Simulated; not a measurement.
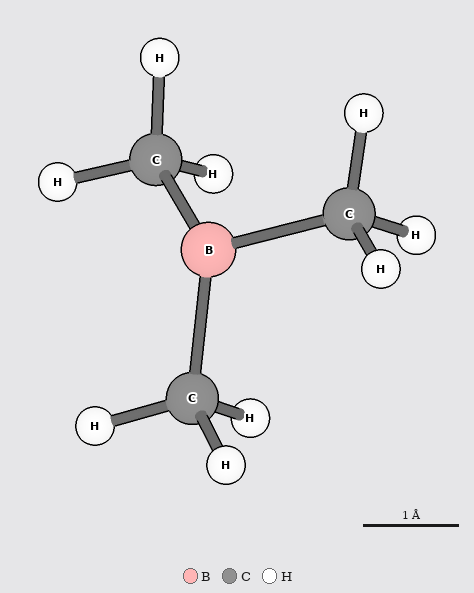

Figure 1. The starting structure (ball-and-stick view, seen at a tilt). Bond lengths as drawn: B–C 1.61 to 1.62 Å and C–H 1.10 Å.

## Geometry relaxation, with input and output: C3H9B

The run: geometry relaxation of C3H9B. Method and program: RKS PBE0-D4/def2-TZVP.

Figures and captions count atoms from 1; the log counts them from 0 in places.

Input:
```yaml
crystal:
  periodic: [false, false, false]
  atoms:
    - {symbol: B, position_ang: [-0.200861, -0.796847, 0.006936]}
    - {symbol: C, position_ang: [0.732205, -1.778499, 0.883773]}
    - {symbol: C, position_ang: [-0.339690, -1.304480, -1.520952]}
    - {symbol: C, position_ang: [-1.618338, -0.434740, 0.687783]}
    - {symbol: H, position_ang: [0.903865, -1.448669, 1.914726]}
    - {symbol: H, position_ang: [0.253353, -2.760930, 0.956457]}
    - {symbol: H, position_ang: [1.716059, -1.957707, 0.428306]}
    - {symbol: H, position_ang: [0.619993, -1.463181, -2.028339]}
    - {symbol: H, position_ang: [-0.958928, -0.676679, -2.174481]}
    - {symbol: H, position_ang: [-0.837097, -2.280547, -1.502141]}
    - {symbol: H, position_ang: [-2.207008, 0.309184, 0.138442]}
    - {symbol: H, position_ang: [-2.225087, -1.346767, 0.705767]}
    - {symbol: H, position_ang: [-1.562150, -0.102522, 1.732284]}
basis:
  gaussian: {orbitals: def2-TZVP}
hamiltonian: {xc: pbe0, dispersion: d4}
relax: {f_tol: 0.005, max_steps: 200}
```

Command:
```bash
dft run in.yaml --threads 4 --pin off --events-out ev --progress --plain --max-ram 66560MiB --backend cuda --devices 0, --max-vram 37GiB
```

The program's output:
```
Functional definition: PBE0
  name "PBE0"
  cite "Adamo & Barone, J. Chem. Phys. 110, 6158 (1999) doi:10.1063/1.478522"
  cite "Perdew, Burke & Ernzerhof, Phys. Rev. Lett. 77, 3865 (1996) doi:10.1103/PhysRevLett.77.3865"
  parent pbe
  parameter a = 0.25
  parameter kappa = 0.804
  parameter beta = 0.06672455060314922
  exchange = (1 - a)*pbe_x(kappa = kappa, mu = beta*pi^2/3) + a*exact_x
  correlation = pbe_c(beta = beta)
1105 factors; their error is unknown
mean field evaluation 1: about -3917.4680 eV, gradient 7.5e1 eV
mean field evaluation 2: about -3913.6262 eV, gradient 8.0e1 eV
mean field evaluation 4: about -3930.3127 eV, gradient 2.0e0 eV
mean field evaluation 8: about -3930.3213 eV, gradient 1.1e-1 eV
mean field evaluation 16: about -3930.3029 eV, gradient 2.2e-4 eV
mean field -3930.30292708 eV, -144.4359685154 hartree, gradient 2.4e-5 eV, S^2 0.000000; 0 other end points of the search recorded, 0 dependent functions left out
the calculation of the forces begins
reference -3930.30295887 eV, -144.4359696835 hartree; 16, 16 occupied and 162, 162 virtual orbitals, 1105 factors
relax step   1: F+E_penalty+E_count = -3930.47272489 eV  Δ(F+E_penalty+E_count) = +0.000e0 eV  max|allowed force component| = 4.026e0 eV/Å  Δτ_max = 0.0000 Å  (27 SCF iters, accepted)
these checks for a lower state are left out or cut short: starts, cluster_reference, orbital_swaps, neighbouring_geometries, increment
1105 factors; their error is unknown
mean field -3930.86422729 eV, -144.4565959173 hartree, gradient 1.6e-5 eV, S^2 0.000000; 0 other end points of the search recorded, 0 dependent functions left out
[... from here on the field's lines of each further geometry are left out, up to the last ...]
relax step   2: F+E_penalty+E_count = -3931.03286023 eV  Δ(F+E_penalty+E_count) = -5.601e-1 eV  max|allowed force component| = 7.174e-1 eV/Å  Δτ_max = 0.1945 Å  (26 SCF iters, accepted)
relax step   3: F+E_penalty+E_count = -3931.14543630 eV  Δ(F+E_penalty+E_count) = -1.126e-1 eV  max|allowed force component| = 5.482e-1 eV/Å  Δτ_max = 0.2000 Å  (26 SCF iters, accepted)
relax step   4: F+E_penalty+E_count = -3931.19193052 eV  Δ(F+E_penalty+E_count) = -4.649e-2 eV  max|allowed force component| = 4.163e-1 eV/Å  Δτ_max = 0.1503 Å  (26 SCF iters, accepted)
relax step   5: F+E_penalty+E_count = -3931.20651153 eV  Δ(F+E_penalty+E_count) = -1.458e-2 eV  max|allowed force component| = 2.847e-2 eV/Å  Δτ_max = 0.0860 Å  (26 SCF iters, accepted)
relax step   6: F+E_penalty+E_count = -3931.19846659 eV  Δ(F+E_penalty+E_count) = +8.045e-3 eV  max|allowed force component| = 3.412e-1 eV/Å  Δτ_max = 0.1101 Å  (26 SCF iters, rejected (line search))
relax step   7: F+E_penalty+E_count = -3931.21029648 eV  Δ(F+E_penalty+E_count) = -3.785e-3 eV  max|allowed force component| = 8.618e-3 eV/Å  Δτ_max = 0.0550 Å  (27 SCF iters, accepted)
relax step   8: F+E_penalty+E_count = -3931.21203633 eV  Δ(F+E_penalty+E_count) = -1.740e-3 eV  max|allowed force component| = 1.889e-1 eV/Å  Δτ_max = 0.0975 Å  (26 SCF iters, accepted)
relax step   9: F+E_penalty+E_count = -3931.21598254 eV  Δ(F+E_penalty+E_count) = -3.946e-3 eV  max|allowed force component| = 4.625e-2 eV/Å  Δτ_max = 0.0149 Å  (28 SCF iters, accepted)
relax step  10: F+E_penalty+E_count = -3931.21868888 eV  Δ(F+E_penalty+E_count) = -2.706e-3 eV  max|allowed force component| = 4.804e-3 eV/Å  Δτ_max = 0.0502 Å  (27 SCF iters, accepted)
relax step  11: F+E_penalty+E_count = -3931.21444375 eV  Δ(F+E_penalty+E_count) = +4.245e-3 eV  max|allowed force component| = 2.389e-1 eV/Å  Δτ_max = 0.1240 Å  (26 SCF iters, rejected (line search))
relax step  12: F+E_penalty+E_count = -3931.21993062 eV  Δ(F+E_penalty+E_count) = -1.242e-3 eV  max|allowed force component| = 8.400e-2 eV/Å  Δτ_max = 0.0605 Å  (27 SCF iters, accepted)
relax step  13: F+E_penalty+E_count = -3931.21989904 eV  Δ(F+E_penalty+E_count) = +3.158e-5 eV  max|allowed force component| = 8.966e-2 eV/Å  Δτ_max = 0.0408 Å  (26 SCF iters, rejected (line search))
relax step  14: F+E_penalty+E_count = -3931.22007681 eV  Δ(F+E_penalty+E_count) = -1.462e-4 eV  max|allowed force component| = 7.684e-2 eV/Å  Δτ_max = 0.0203 Å  (27 SCF iters, accepted)
relax step  15: F+E_penalty+E_count = -3931.22078427 eV  Δ(F+E_penalty+E_count) = -7.075e-4 eV  max|allowed force component| = 6.913e-3 eV/Å  Δτ_max = 0.0149 Å  (28 SCF iters, accepted)
relax step  16: F+E_penalty+E_count = -3931.22089163 eV  Δ(F+E_penalty+E_count) = -1.074e-4 eV  max|allowed force component| = 1.533e-2 eV/Å  Δτ_max = 0.0199 Å  (27 SCF iters, accepted)
relax step  17: F+E_penalty+E_count = -3931.22092424 eV  Δ(F+E_penalty+E_count) = -3.262e-5 eV  max|allowed force component| = 7.718e-3 eV/Å  Δτ_max = 0.0082 Å  (29 SCF iters, accepted)
the calculation of the forces begins
reference -3931.05278345 eV, -144.4635252284 hartree; 16, 16 occupied and 162, 162 virtual orbitals, 1105 factors
relax step  18: F+E_penalty+E_count = -3931.22093543 eV  Δ(F+E_penalty+E_count) = -1.118e-5 eV  max|allowed force component| = 1.972e-3 eV/Å  Δτ_max = 0.0058 Å  (28 SCF iters, accepted)
1105 factors; their error is unknown
mean field evaluation 160: about -3931.0528 eV, gradient 2.7e-5 eV
```

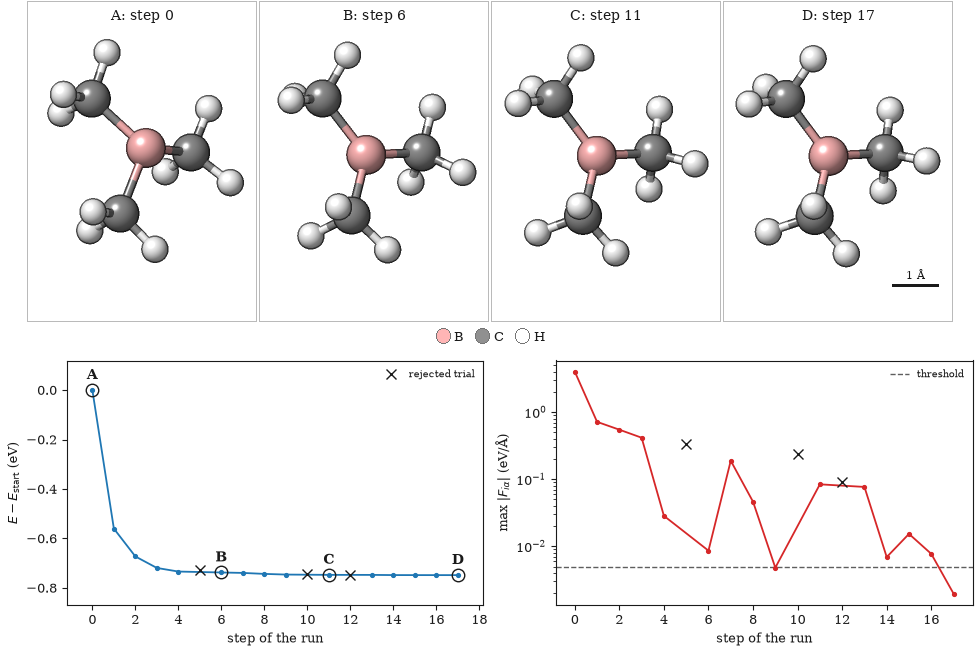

Figure 2. Frames of the relaxation (ball-and-stick view, seen at a tilt) above the curves, on which the letters mark them (the first geometry is step 0 here and step 1 in the log).

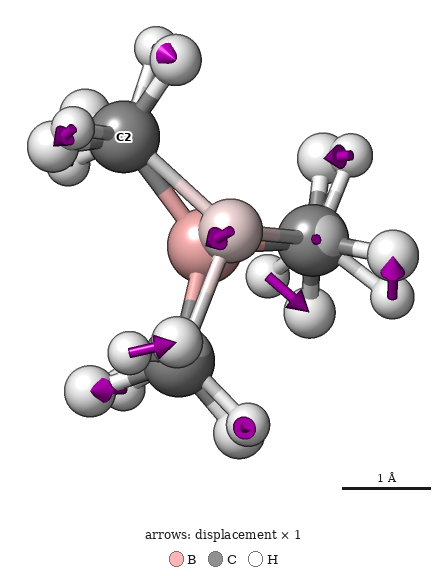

Figure 3. Start (faint) and end (solid) with the displacements as pink arrows, at true length (ball-and-stick view, seen at a tilt). The two geometries are laid on each other by the best rigid fit. The largest moves after the best rigid fit, 0.64 Å, are those of H6 and H12. By element the largest moves are H 0.64 Å, B 0.50 Å, C 0.08 Å. Among the contacts that change: B1–C3 1.616 → 1.569 Å, B1–C2 1.613 → 1.569 Å, C2–H7 1.099 → 1.092 Å. Among the angles that change: C2–B1–C3 111.9° → 120.0°, C3–B1–C4 113.2° → 120.0°, C2–B1–C4 114.5° → 120.0°. After 17 geometry steps the energy has fallen by 0.748 eV. Largest force component: 4 eV/Å at the start, 0.002 eV/Å at the end. The line search rejected the trial steps at points 5, 10, 12 (counted from 0) and went back. (Atoms are counted from 1 in the order of the input.)

```
mean field -3931.05275120 eV, -144.4635240432 hartree, gradient 9.4e-6 eV, S^2 0.000000; 1 other end points of the search recorded, 0 dependent functions left out
the calculation of the forces begins
reference -3931.05278345 eV, -144.4635252284 hartree; 16, 16 occupied and 162, 162 virtual orbitals, 1105 factors
Total energy: -3931.22096768 eV, -144.4697058849 hartree
Atom 0 at    -0.440447    -1.233895     0.017556 Å, force    -0.001233     0.000066    -0.001156 eV/Å
Atom 1 at     0.721971    -1.832293     0.884742 Å, force     0.001010     0.001972     0.000399 eV/Å
Atom 2 at    -0.397806    -1.360270    -1.545643 Å, force     0.000699    -0.000431     0.000065 eV/Å
Atom 3 at    -1.645396    -0.509388     0.713555 Å, force    -0.000717    -0.001080     0.000455 eV/Å
Atom 4 at     1.132505    -1.063350     1.550480 Å, force    -0.000143    -0.000217     0.000391 eV/Å
Atom 5 at     0.311715    -2.594325     1.560192 Å, force    -0.000302    -0.000648    -0.000218 eV/Å
Atom 6 at     1.543997    -2.281184     0.323312 Å, force    -0.000313    -0.000164    -0.000253 eV/Å
Atom 7 at     0.524672    -0.906386    -1.928986 Å, force     0.000378    -0.000067    -0.000286 eV/Å
Atom 8 at    -1.245010    -0.920558    -2.076021 Å, force    -0.000285    -0.000097     0.000312 eV/Å
Atom 9 at    -0.324686    -2.418233    -1.827896 Å, force    -0.000043    -0.000180    -0.000431 eV/Å
Atom 10 at    -1.689651     0.530472     0.363994 Å, force     0.000834     0.000093    -0.000070 eV/Å
Atom 11 at    -2.594454    -0.952327     0.388049 Å, force     0.000540     0.000522     0.000278 eV/Å
Atom 12 at    -1.621095    -0.500648     1.805227 Å, force    -0.000425     0.000232     0.000514 eV/Å
Dipole moment:     0.000196    -0.000035     0.000089 e Å
```

Trajectory as extended XYZ (Å, eV, eV/Å), 8 of the 18 frames kept, from step=1 to step=18:
```
13
Properties=species:S:1:pos:R:3:forces:R:3 step=1 energy=-3930.47273
B    -0.2009   -0.7968    0.0069   -2.3370  -4.0262   0.1217
C     0.7322   -1.7785    0.8838    0.9113   1.4136  -0.0437
C    -0.3397   -1.3045   -1.5210    0.7022   1.3985  -0.1712
C    -1.6183   -0.4347    0.6878    0.7968   1.3671   0.0742
H     0.9039   -1.4487    1.9147   -0.0188  -0.0209  -0.0241
H     0.2534   -2.7609    0.9565   -0.2915   0.1554  -0.2113
H     1.7161   -1.9577    0.4283   -0.0920  -0.0299   0.0765
H     0.6200   -1.4632   -2.0283   -0.0728  -0.0266   0.0136
H    -0.9589   -0.6767   -2.1745    0.0687   0.0042   0.0887
H    -0.8371   -2.2805   -1.5021    0.0290   0.0033   0.3596
H    -2.2070    0.3092    0.1384   -0.0026  -0.0560   0.0094
H    -2.2251   -1.3468    0.7058    0.2619  -0.1752  -0.2034
H    -1.5621   -0.1025    1.7323    0.0450  -0.0072  -0.0899
13
Properties=species:S:1:pos:R:3:forces:R:3 step=3 energy=-3931.14544
B    -0.3760   -1.1177    0.0172   -0.0117  -0.0200   0.0074
C     0.7388   -1.7922    0.8920   -0.3892   0.3106  -0.2791
C    -0.3642   -1.3213   -1.5396    0.0841   0.0752   0.5482
C    -1.6246   -0.4586    0.7023    0.4436  -0.1860  -0.3206
H     0.8802   -1.2739    1.8406    0.1883  -0.1228   0.0808
H     0.3069   -2.7773    1.1119    0.1646  -0.1371   0.1490
H     1.6763   -1.9390    0.3574    0.1271  -0.0863   0.1490
H     0.6526   -1.3206   -1.9353   -0.0662  -0.0129  -0.2271
H    -1.0142   -0.6334   -2.0775    0.0218  -0.0346  -0.1958
H    -0.7604   -2.3392   -1.6534   -0.0002  -0.0494  -0.2535
H    -2.0140    0.3630    0.0983   -0.1754   0.0612   0.1705
H    -2.3689   -1.2661    0.6776   -0.2141   0.1105   0.1086
H    -1.4563   -0.1660    1.7371   -0.1727   0.0917   0.0625
13
Properties=species:S:1:pos:R:3:forces:R:3 step=6 energy=-3931.19847 accepted=F
B    -0.4099   -1.1823    0.0168   -0.0033  -0.0012  -0.0008
C     0.7348   -1.8132    0.8890   -0.0094  -0.1178   0.1335
C    -0.3815   -1.3368   -1.5473    0.0825  -0.1276  -0.0876
C    -1.6348   -0.4841    0.7112   -0.1925   0.0052  -0.0755
H     1.0386   -1.1426    1.7107   -0.0404  -0.2076  -0.2017
H     0.3037   -2.7100    1.3843    0.1890   0.2940  -0.1328
H     1.6215   -2.1347    0.3252   -0.1691   0.0480   0.1723
H     0.6134   -1.0889   -1.9582   -0.3027  -0.0753   0.0718
H    -1.1524   -0.7650   -2.0800    0.1599  -0.1319   0.0450
H    -0.5333   -2.4125   -1.7754    0.0579   0.3412   0.0179
H    -1.8635    0.4836    0.2286    0.0352  -0.2741   0.1773
H    -2.5287   -1.1182    0.5291    0.2713   0.2560   0.0877
H    -1.5315   -0.3378    1.7944   -0.0786  -0.0088  -0.2073
13
Properties=species:S:1:pos:R:3:forces:R:3 step=8 energy=-3931.21204
B    -0.4152   -1.1909    0.0169    0.0127   0.0228  -0.0021
C     0.7315   -1.8165    0.8861    0.0212  -0.0846   0.1349
C    -0.3837   -1.3384   -1.5453    0.0422  -0.0933  -0.1073
C    -1.6352   -0.4894    0.7114   -0.1488   0.0284  -0.0202
H     1.0628   -1.1301    1.6798   -0.0409  -0.1130  -0.1289
H     0.3037   -2.6846    1.4215    0.0989   0.1601  -0.0852
H     1.6044   -2.1693    0.3262   -0.0877   0.0316   0.0757
H     0.5967   -1.0536   -1.9562   -0.1554  -0.0393   0.0546
H    -1.1686   -0.7950   -2.0821    0.0828  -0.0629   0.0385
H    -0.4913   -2.4116   -1.7860    0.0254   0.1889   0.0200
H    -1.8381    0.4919    0.2546    0.0311  -0.1523   0.0832
H    -2.5403   -1.0885    0.5054    0.1436   0.1209   0.0428
H    -1.5505   -0.3665    1.7962   -0.0250  -0.0073  -0.1062
13
Properties=species:S:1:pos:R:3:forces:R:3 step=11 energy=-3931.21444 accepted=F
B    -0.4392   -1.2321    0.0176   -0.0294  -0.0522   0.0031
C     0.7213   -1.8346    0.8831    0.0580  -0.0164   0.2253
C    -0.3985   -1.3578   -1.5448    0.1449  -0.0835  -0.1739
C    -1.6445   -0.5112    0.7148   -0.2124   0.1438  -0.0695
H     1.1392   -1.0569    1.5458   -0.0658  -0.1664  -0.1340
H     0.3063   -2.5924    1.5721    0.0943   0.1549  -0.1522
H     1.5399   -2.2923    0.3185   -0.0626   0.0383   0.0687
H     0.5302   -0.8984   -1.9278   -0.2042  -0.0913   0.0614
H    -1.2501   -0.9178   -2.0741    0.0933  -0.0462   0.0318
H    -0.3195   -2.4223   -1.8305   -0.0256   0.2373   0.0587
H    -1.6917    0.5348    0.3579    0.0023  -0.2389   0.1045
H    -2.5997   -0.9595    0.3864    0.2295   0.1071   0.0909
H    -1.6173   -0.5019    1.8097   -0.0222   0.0135  -0.1150
13
Properties=species:S:1:pos:R:3:forces:R:3 step=13 energy=-3931.21990 accepted=F
B    -0.4347   -1.2241    0.0172   -0.0452  -0.0778   0.0037
C     0.7227   -1.8322    0.8844    0.0227   0.0073   0.0725
C    -0.3960   -1.3560   -1.5457    0.0557  -0.0181  -0.0548
C    -1.6441   -0.5077    0.7140   -0.0633   0.0571  -0.0264
H     1.1299   -1.0694    1.5626   -0.0166  -0.0534  -0.0399
H     0.3066   -2.6030    1.5509    0.0305   0.0621  -0.0584
H     1.5480   -2.2761    0.3219   -0.0231   0.0114   0.0228
H     0.5355   -0.9193   -1.9331   -0.0639  -0.0284   0.0147
H    -1.2381   -0.9045   -2.0765    0.0296  -0.0174   0.0126
H    -0.3410   -2.4193   -1.8238   -0.0067   0.0897   0.0274
H    -1.7114    0.5279    0.3484   -0.0015  -0.0730   0.0347
H    -2.5901   -0.9742    0.4018    0.0892   0.0395   0.0284
H    -1.6109   -0.4844    1.8063   -0.0073   0.0012  -0.0374
13
Properties=species:S:1:pos:R:3:forces:R:3 step=16 energy=-3931.22089
B    -0.4387   -1.2311    0.0176   -0.0007   0.0004  -0.0012
C     0.7225   -1.8319    0.8847   -0.0003  -0.0023   0.0109
C    -0.3968   -1.3580   -1.5455    0.0061  -0.0088  -0.0099
C    -1.6446   -0.5084    0.7136   -0.0153   0.0041  -0.0036
H     1.1300   -1.0668    1.5570   -0.0018  -0.0069  -0.0065
H     0.3102   -2.5988    1.5541    0.0053   0.0073  -0.0071
H     1.5464   -2.2773    0.3230   -0.0022   0.0020   0.0035
H     0.5301   -0.9140   -1.9306   -0.0106  -0.0033   0.0034
H    -1.2408   -0.9118   -2.0759    0.0060  -0.0023   0.0021
H    -0.3342   -2.4177   -1.8259   -0.0008   0.0133   0.0028
H    -1.7004    0.5283    0.3554    0.0020  -0.0129   0.0069
H    -2.5914   -0.9630    0.3957    0.0139   0.0075   0.0056
H    -1.6160   -0.4918    1.8052   -0.0014   0.0017  -0.0067
13
Properties=species:S:1:pos:R:3:forces:R:3 step=18 energy=-3931.22093
B    -0.4404   -1.2339    0.0176   -0.0012   0.0001  -0.0012
C     0.7220   -1.8323    0.8847    0.0010   0.0020   0.0004
C    -0.3978   -1.3603   -1.5456    0.0007  -0.0004   0.0001
C    -1.6454   -0.5094    0.7136   -0.0007  -0.0011   0.0005
H     1.1325   -1.0634    1.5505   -0.0001  -0.0002   0.0004
H     0.3117   -2.5943    1.5602   -0.0003  -0.0006  -0.0002
H     1.5440   -2.2812    0.3233   -0.0003  -0.0002  -0.0003
H     0.5247   -0.9064   -1.9290    0.0004  -0.0001  -0.0003
H    -1.2450   -0.9206   -2.0760   -0.0003  -0.0001   0.0003
H    -0.3247   -2.4182   -1.8279    0.0000  -0.0002  -0.0004
H    -1.6897    0.5305    0.3640    0.0008   0.0001  -0.0001
H    -2.5945   -0.9523    0.3880    0.0005   0.0005   0.0003
H    -1.6211   -0.5006    1.8052   -0.0004   0.0002   0.0005
```

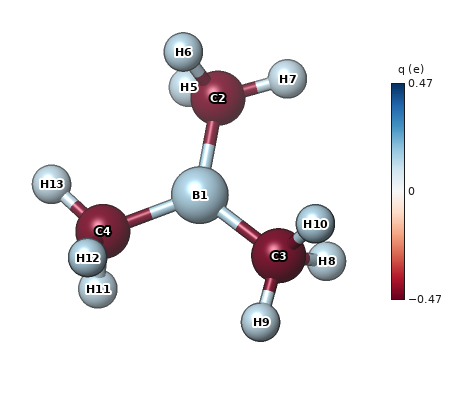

Figure 4. Mulliken charges, as the colour of each atom (ball-and-stick view, seen at a tilt; atoms are numbered from 1 in the order of the input; Mulliken charges depend strongly on the basis). By element: B +0.15, C −0.45 and H +0.12 to +0.14 e.

Key numbers:

```tsv
quantity	value
outcome	converged
total energy	−3931.2210 eV
mean-field energy	−3931.0528 eV
dispersion energy	−0.1682 eV
SCF solution under orbital rotations	stable
largest force (length of the vector) at the end	0.002 eV/Å
dipole moment	0.00 D
hardware	4 CPU threads and a GPU, shared host
wall time	32 s (CPU time 21 s; the host was busy)
peak memory	1.2 GiB
```

Hardware used: one NVIDIA H100 GPU, with 4 threads of AMD EPYC 7R13. The machine and GPU were shared, and the program was a development build.
